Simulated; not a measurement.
# The band structure of Cu₂O

Cuprite (Cu₂O) (space group Pn3̄m, No. 224), a = 4.260 Å. The bands below were computed with LDA (a plane-wave cutoff of 420 eV and 5 × 5 × 5 k-points). Dots are the computed points. Zero is the top of the valence band.

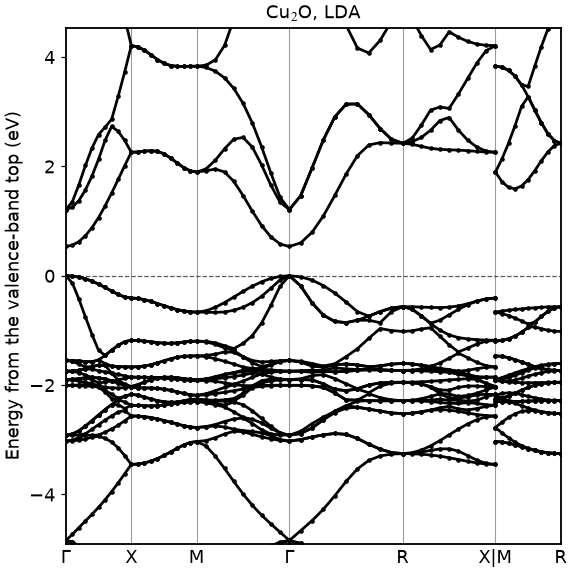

Both band edges lie at Γ on this path. The gap is 0.54 eV and direct on this path, to within 0.01 eV. LDA as a rule gives too small a gap, so the measured one is probably larger.

```
point  highest filled (eV)  lowest empty (eV)  difference (eV)
    Γ                 0.00               0.54             0.54
    X                −0.41               2.26             2.67
    M                −0.67               1.90             2.56
    R                −0.57               2.42             2.99
```

Run time: 23 s on 4 threads of Arm Neoverse V2, shared host (SCF, optical response and bands, LDA, Cu2O, 6 atoms, k-mesh 5×5×5, cutoff 420 eV, dense mesh 6×6×6).
